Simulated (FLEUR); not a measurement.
# Magnetic state of EuO from several starts, part 3 of 3

Wanted: the moments of EuO and the energy of each order that was tried.

FLEUR MaX-R8.1; PBEsol with U = 6.7 eV, J = 0.7 eV on Eu f; all-electron FLAPW, Dirac cores, scalar-relativistic bands.

So far, largest spin moment in the muffin-tin sphere (μB): step 2 (run 1 (ferro +)) 6.95; step 3 (run 2 (antiferro q=(0,1/2,1/2) +-)) 6.92; step 4 (start 3: antiferro q=(0,0,1/2) +-) 6.93.

## Step 6: Spin–orbit coupling, moments along [001]

Level of this step: PBEsol with U = 6.7 eV, J = 0.7 eV on Eu f; all-electron FLAPW, Dirac cores, scalar-relativistic bands with spin-orbit coupling (FLEUR).

Spin–orbit coupling ties the spins to the lattice and lets orbital moments form.

A new self-consistent run of the start ferro +, with the moments along z. Here n_mmp_mat seeds f states of whole m by Hund's three rules. The k list default-1 (kpts.xml, not shown) is a Γ-centred 8×8×8 mesh.

The input, inp.xml:

```
<?xml version="1.0" encoding="UTF-8" standalone="no"?>
<fleurInput fleurInputVersion="0.39">
   <comment>
      EuO
   </comment>
   <calculationSetup>
      <cutoffs Kmax="3.6" Gmax="10.8" GmaxXC="10.8" numbands="63"/>
      <scfLoop itmax="130" minDistance="0.0001" maxIterBroyd="15" imix="Anderson" alpha="0.05" precondParam="0.0" spinf="2.0" sdNocoIR="T"/>
      <coreElectrons ctail="T" frcor="F" kcrel="0" coretail_lmax="0"/>
      <xcFunctional name="PBEs" relativisticCorrections="F"/>
      <magnetism jspins="2"/>
      <soc l_soc="T" theta="0.0" phi="0.0" spav="F"/>
      <expertModes spex="0" secvar="F"/>
      <geometryOptimization l_f="F" forcealpha="1.0" forcemix="BFGS" epsdisp="0.00001" epsforce="0.00001"/>
      <ldaU l_linMix="F" mixParam="0.05" spinf="1.0"/>
   </calculationSetup>
   <cell>
      <bzIntegration valenceElectrons="23.0" mode="hist" fermiSmearingEnergy="0.00110248">
         <kPointListSelection listName="default-1"/>
         <xi:include xmlns:xi="http://www.w3.org/2001/XInclude" href="kpts.xml"> </xi:include>
      </bzIntegration>
      <xi:include xmlns:xi="http://www.w3.org/2001/XInclude" href="sym.xml"> </xi:include>
      <bulkLattice scale="1.0">
         <bravaisMatrix>
            <row-1>    0.0000000000000000     4.8602811061649698     4.8602811061649698</row-1>
            <row-2>    4.8602811061649698     0.0000000000000000     4.8602811061649698</row-2>
            <row-3>    4.8602811061649698     4.8602811061649698     0.0000000000000000</row-3>
         </bravaisMatrix>
      </bulkLattice>
   </cell>
   <atomSpecies>
      <species name="Europium (7.000" element="Eu" atomicNumber="63">
         <mtSphere radius="2.8" gridPoints="925" logIncrement="0.014"/>
         <atomicCutoffs lmax="10" lnonsphr="8"/>
         <electronConfig flipSpins="F">
            <coreConfig>(1s1/2) (2s1/2) (2p1/2) (2p3/2) (3s1/2) (3p1/2) (3p3/2) (4s1/2) (3d3/2) (3d5/2) (4p1/2) (4p3/2) (4d3/2) (4d5/2)</coreConfig>
            <valenceConfig>(5s1/2) (5p1/2) (5p3/2) (6s1/2) (4f5/2) (4f7/2)</valenceConfig>
            <stateOccupation state="(4f5/2)" spinUp="3.0" spinDown="0.0"/>
            <stateOccupation state="(4f7/2)" spinUp="4.0" spinDown="0.0"/>
         </electronConfig>
         <energyParameters s="6" p="6" d="5" f="4"/>
         <ldaU l="3" U="6.7" J="0.7" l_amf="F"/>
         <lo type="SCLO" l="0" n="5" eDeriv="0"/>
         <lo type="SCLO" l="1" n="5" eDeriv="0"/>
      </species>
      <species name="Oxygen (O)" element="O" atomicNumber="8">
         <mtSphere radius="1.71" gridPoints="565" logIncrement="0.019"/>
         <atomicCutoffs lmax="6" lnonsphr="4"/>
         <electronConfig flipSpins="F">
            <coreConfig>(1s1/2)</coreConfig>
            <valenceConfig>(2s1/2) (2p1/2) (2p3/2)</valenceConfig>
            <stateOccupation state="(2p1/2)" spinUp="0.666667" spinDown="0.666667"/>
            <stateOccupation state="(2p3/2)" spinUp="1.333333" spinDown="1.333333"/>
         </electronConfig>
         <energyParameters s="2" p="2" d="3" f="4"/>
      </species>
   </atomSpecies>
   <atomGroups>
      <atomGroup species="Europium (7.000">
         <relPos label="                   1">.0000000000 .0000000000 .0000000000</relPos>
         <force calculate="T" relaxXYZ="TTT"/>
      </atomGroup>
      <atomGroup species="Oxygen (O)">
         <relPos label="                   2">1.000/2.000 1.000/2.000 1.000/2.000</relPos>
         <force calculate="T" relaxXYZ="TTT"/>
      </atomGroup>
   </atomGroups>
   <output dos="F" band="F" slice="F">
      <bandDOS minEnergy="-.5*Htr" maxEnergy="0.5*Htr" sigma="0.015" storeEVData="T"/>
      <plotting iplot="0" polar="F">
         <plot TwoD="T" vec1="  1.0  0.0  0.0" vec2="  0.0  1.0  0.0" vec3="  0.0  0.0  1.0" zero="  0.0  0.0  0.0" file="plot"/>
      </plotting>
      <moessbauerParams electricFieldGradient="F" isomerShift="F" coreHyperfine="F" valenceHyperfine="F"/>
   </output>
</fleurInput>
```

The input, crystal.txt:

```
EuO
&input film=F cartesian=F /
0.00000000000  2.57195000000  2.57195000000
2.57195000000  0.00000000000  2.57195000000
2.57195000000  2.57195000000  0.00000000000
1.8897261246
1.0 1.0 1.0

2
63 0.00000000000  0.00000000000  0.00000000000 : 7.000
8 0.50000000000  0.50000000000  0.50000000000

&soc 0.0000000 0.0000000 /
&kpt div1=8 div2=8 div3=8 gamma=T /
```

Run with:

```
> OMP_NUM_THREADS=1 inpgen -f crystal.txt > inpgen.log  # inp.xml is then edited as shown
> OMP_NUM_THREADS=1 mpirun -n 4 fleur_MPI > fleur.log
```

Log:

```text
[banner, memory and clock lines left out]
Welcome to FLEUR        (www.flapw.de)
      MaX-Release 8.1          (www.max-centre.eu)

 ========== k-point set info ==========
 Selected k-point list: default-1
 k-point list type: mesh
 0 x 0 x 0
 Number of k points: 80

 [... set-up left out ...]
 Iteration:     1   Distance:      19.39161488 me/bohr^3
 Iteration:     2   Distance:      15.83187011 me/bohr^3
 Iteration:     3   Distance:       6.21895015 me/bohr^3
 Iteration:     4   Distance:       5.61134658 me/bohr^3
 Iteration:     5   Distance:       3.85472704 me/bohr^3
 Iteration:     6   Distance:       2.55200586 me/bohr^3
 Iteration:     7   Distance:       0.53601250 me/bohr^3
 Iteration:     8   Distance:       0.97458994 me/bohr^3
 Iteration:     9   Distance:       0.19947518 me/bohr^3
 Iteration:    10   Distance:       0.16905426 me/bohr^3
 Iteration:    11   Distance:       0.06836735 me/bohr^3
 Iteration:    12   Distance:       0.04132245 me/bohr^3
 Iteration:    13   Distance:       0.01337931 me/bohr^3
 Iteration:    14   Distance:       0.00200503 me/bohr^3
 Iteration:    15   Distance:       0.00104748 me/bohr^3
 Iteration:    16   Distance:       0.00094686 me/bohr^3
 Iteration:    17   Distance:       0.00065972 me/bohr^3
 Iteration:    18   Distance:       0.00027856 me/bohr^3
 Iteration:    19   Distance:       0.00017750 me/bohr^3
 Iteration:    20   Distance:       0.00006742 me/bohr^3

 ********************************************************************
 Run finished successfully
 Stop message:
   all done
 ********************************************************************

--- out.xml (last complete iteration) ---
<iteration numberForCurrentRun="   20" overallNumber="   20">
         [... left out ...]
         <bandgap value="0.0196748335" units="eV"/>
         <sumValenceSingleParticleEnergies value="-1.6864545919" units="Htr"/>
         <FermiEnergy value="0.3105073916" units="Htr"/>
         [... left out ...]
         <magneticMomentsInMTSpheres units="muBohr">
            <globalMagMoment atomType="1" vec="0.00000   0.00000   6.94086"/>
            <globalMagMoment atomType="2" vec="0.00000   0.00000  -0.09848"/>
         </magneticMomentsInMTSpheres>
         <orbitalMomentsInMTSpheres units="muBohr">
            <globalMagMoment atomType="1" vec="0.00000   0.00000  -0.02987"/>
            <globalMagMoment atomType="2" vec="0.00000   0.00000   0.00035"/>
         </orbitalMomentsInMTSpheres>
         [... left out ...]
         <totalEnergy value="   -10923.8605605928" units="Htr">
            <sumOfEigenvalues value="    -6704.2632228453">
               <coreElectrons value="-6702.5767682534"/>
               <valenceElectrons value="-1.6864545919"/>
            </sumOfEigenvalues>
         [... left out ...]
            <freeEnergy value="-10923.8605714719"/>
            <extrapolationTo0K value="-10923.8605660324"/>
         </totalEnergy>
         [... left out ...]
         <ldaUDensityMatrixConvergence>
            <distance spin="1" distance="0.000000"/>
            <distance spin="2" distance="0.000000"/>
         </ldaUDensityMatrixConvergence>
         <densityConvergence units="me/bohr^3">
            <chargeDensity spin="1" distance="0.0000404153"/>
            <chargeDensity spin="2" distance="0.0000447201"/>
            <overallChargeDensity distance="0.0000521617"/>
            <spinDensity distance="0.0000674220"/>
         </densityConvergence>
      </iteration>
```

Wall time 48 s (4 MPI ranks of Arm Neoverse V1, shared host); peak memory 0.32 GiB.

Spin moment in the muffin-tin sphere by atom:

```
atom  spin moment in the muffin-tin sphere (μB)
 Eu1                                       6.94
  O2                                      -0.10
```

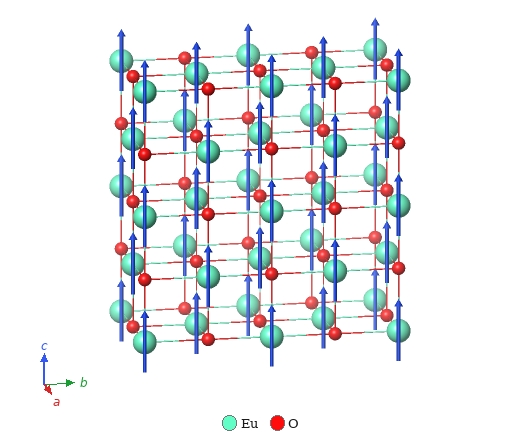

Spin moment in the muffin-tin sphere as arrows, the longest 6.94 μB. Up and down stand for the sign. Arrows give size and sign along the axis of quantisation, drawn up and down the page. 1×2×2 conventional cells are drawn. Some periodic images of atoms are drawn too.

This step gave:

| Item | Value |
| --- | --- |
| free energy | -297253.3893 eV |
| program's band gap on this mesh (in a metal only a level spacing) | 0.01967 eV |
| magnetization | 6.993 μB |
| final state | ferromagnetic, with opposed induced moments |
| orbital moment along the spin | -0.02987 μB |

Orbital moment in the sphere, along the spin axis by atom:

```
atom  orbital moment in the sphere, along the spin axis (μB)
 Eu1                                                 -0.0299
  O2                                                  0.0003
```

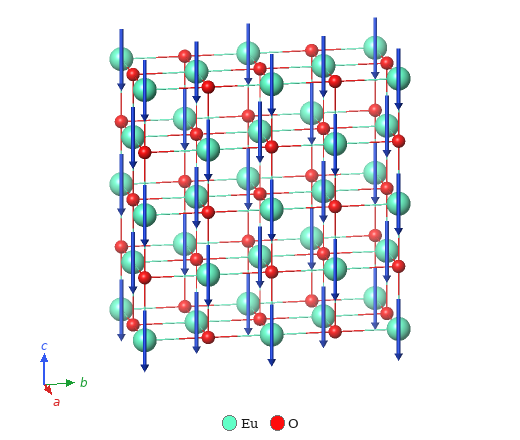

Orbital moment in the sphere, along the spin axis as arrows, the longest 0.0299 μB. Up and down stand for the sign. Arrows give size and sign along the axis of quantisation, drawn up and down the page. 1×2×2 conventional cells are drawn. Some periodic images of atoms are drawn too.

## Step 7: Summary of results

* lowest state found: ferromagnetic (typed ferro +)
* largest site spin moment: 6.95 μB
* next finished state: antiferromagnetic, 21.3 meV a seeded atom higher
* orbital moment on the atom of largest spin, along its spin (spin–orbit run): -0.0299 μB
* spin plus orbital moment: Eu 6.91 μB

The lowest state found is ferromagnetic, reached from the start ferro +, with moments up to 6.95 μB. The next finished state costs 21 meV a seeded atom. The shell is near half filling, where Hund's rules give no orbital moment. Only 3 starts were tried; other patterns of signs, canted and longer-period orders were not. The f shell is half filled, so the spin-only picture is fair.

[Logs and program files are shortened in this print: banners, set-up blocks, solver, clock and traceback lines can be left out without a mark of their own.]

[Logs are printed without paths, hosts, clocks, repeated set-up lines and the standing remarks that a program may print on its own settings, such as how far it seeks lower states.]

[Hosts, paths, dates, database ids (printed as entryN), source tags and the programs' standing remarks are cut or masked in the printed files.]

[Where a cell is said to come from a database of computed structures, the database is the Materials Project.]
